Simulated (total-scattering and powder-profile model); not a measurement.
# Ca₅Si₃: how vibrations blur the distances

Ca₅Si₃ (space group I4/mcm, No. 140), a = 7.649 Å and c = 14.835 Å. G(r) was computed for neutrons from the same positions with three strengths of thermal motion, and cut at Q = 25 Å⁻¹.

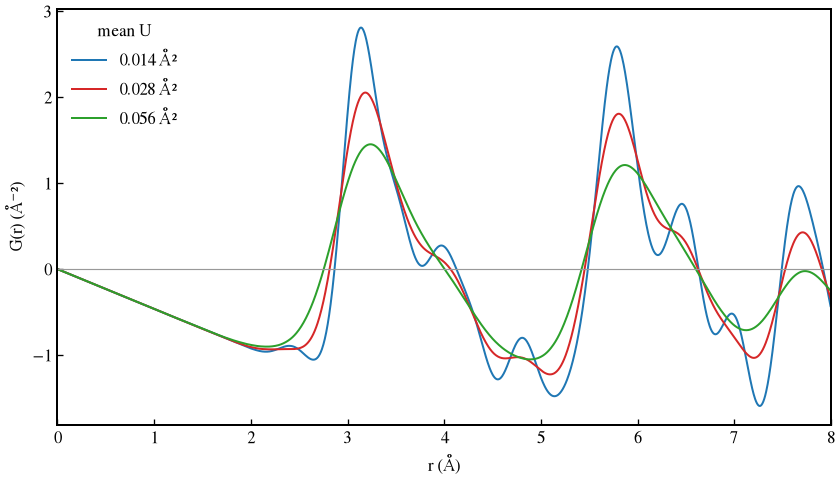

The highest peak shown, at 3.14 Å, sinks from 2.8 to 1.5 Å⁻² as the mean square displacement of the atoms (along one direction) goes from 0.014 to 0.056 Å². A pair's distance spreads by the displacements of both atoms, so its peak has the variance Uᵢ + Uⱼ; the number of pairs, and with it the area, stays. The model lets near neighbours move partly together, which keeps the first peaks sharper than the far ones.
